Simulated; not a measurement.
Consider GdPd3, space group Pm-3m.

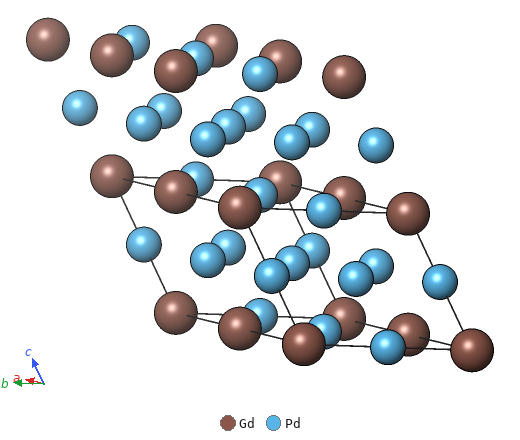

The structure (gadolinium brown, palladium blue). 1×1×2 cells are drawn. Some periodic images of atoms are drawn too.

The structure is cubic, space group Pm-3m (No. 221). Conventional cell: a = 4.080 Å, b = 4.080 Å, c = 4.080 Å, α = 90.00°, β = 90.00°, γ = 90.00°. Gd has 12 Pd at 2.88 Å nearest. Nearest to Pd lie 8 Pd at 2.88 Å and 4 Gd at 2.88 Å. Farther neighbours are not listed.

```xyz
8
Lattice="8.1600 0.0000 0.0000 4.0800 4.0800 0.0000 4.0800 0.0000 4.0800" Properties=species:S:1:pos:R:3 pbc="T T T"
Gd    0.0000    0.0000    0.0000
Gd    4.0800    0.0000    0.0000
Pd    8.1600    2.0400    2.0400
Pd    4.0800    2.0400    2.0400
Pd    2.0400    0.0000    2.0400
Pd    6.1200    0.0000    2.0400
Pd    2.0400    2.0400    0.0000
Pd    6.1200    2.0400    0.0000
```

Level of theory: PBE with U = 6 eV on Gd f; plane-wave spin-polarised DFT, collinear, PAW, self-consistent single point; PAW set soft_1. Settings: cutoff 420 eV, 4×8×8 k-mesh, Fermi-Dirac occupations, smearing width 0.05 eV, search for lower states off, initial order antiferro q=(1/2,1/2,1/2) +-, supercell matrix ([2, 0, 0], [1, 1, 0], [1, 0, 1]), start orbitals atoms, PAW set soft 1, starting moments 7 -7 0 0 0 0 0 0 μB. Functional: PBE with U = 6 eV on Gd f. The cell is a database entry; whether it is the phase that this substance takes at low temperature was not checked, so the results belong to this structure alone. The program's own search for lower states was off in the run that this rests on. The 4f shell is half filled, so it carries no orbital moment to first order.

The database entry behind the starting cell differs from later determinations by our own check (about 0.3 % short), so it need not match the best structure at ambient conditions.

**Question.** What does the calculation give for the site moment?

By Hund's rule a half-filled 4f shell holds seven parallel spins, so Gd carries about 7 μB. Opposed moments of equal size cancel, so the cell has no net moment. Symmetry leaves 2 kinds of site among the 8 atoms, and equivalent atoms carry values of equal size. Of the site moment by atom, the largest in size is 7.03 μB, on Gd1.

Site moment by atom:

```tsv
atom	site moment (μB)
Gd1	7.03
Gd2	-7.03
Pd3	0.00
Pd4	0.00
Pd5	0.00
Pd6	0.00
Pd7	0.00
Pd8	0.00
```

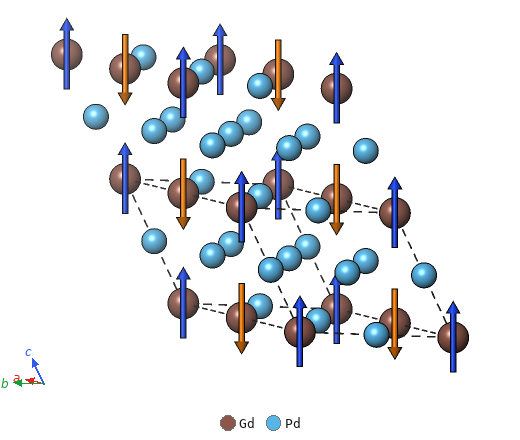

Site moment as arrows, the longest 7.03 μB. Up and down stand for the sign. Arrows give size and sign along the axis of quantisation, drawn up and down the page. The two directions have two colours. 1×1×2 cells are drawn.

Measured cost: 6.9 s on 4 threads of Intel Xeon at 2.70GHz, shared host (SCF, PBE+U, spin-polarised, GdPd3, 8 atoms, k-mesh 4×8×8, cutoff 420 eV).

[Logs and program files are shortened in this print: banners, set-up blocks, solver, clock and traceback lines can be left out without a mark of their own.]

[Logs are printed without paths, hosts, clocks, repeated set-up lines and the standing remarks that a program may print on its own settings, such as how far it seeks lower states.]

[Hosts, paths, dates, database ids (printed as entryN), source tags and the programs' standing remarks are cut or masked in the printed files.]

[Where a cell is said to come from a database of computed structures, the database is the Materials Project.]
